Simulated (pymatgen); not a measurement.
# What a change of the lattice constants does to the lines of NaLi₃N₄H₈

NaLi₃N₄H₈ in the tetragonal space group I4̄; a = 5.117 Å and c = 11.694 Å (computed by DFT). Kinematic patterns for Fe Kα radiation (1.9373 Å), computed for this cell and for copies with all axes scaled by −2.0 % and +2.0 %.

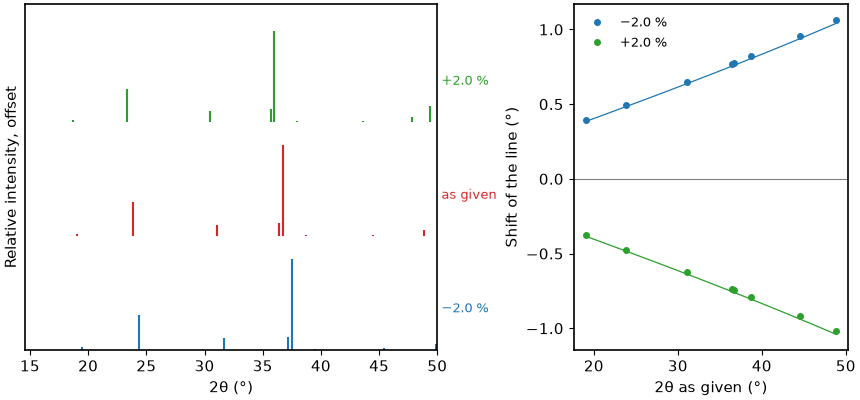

When every axis shrinks by 2.0 %, (002) at 19.07° moves by 0.39° and (202) at 48.82° by 1.06°. Differentiating Bragg's law gives Δ(2θ) = −2 tan θ · Δd/d (the curves on the right), so the same strain shifts lines at high angles most. That's why lattice constants are best taken from them. The structure is taken as given: this run doesn't tell whether it is the form that the compound takes at room conditions.

What the underlying runs cost (pymatgen, X-ray powder pattern, NaLi3H8N4): 3 runs, 1.2 s each, on 1 thread of AMD EPYC 9R45 (Zen 5), shared host.
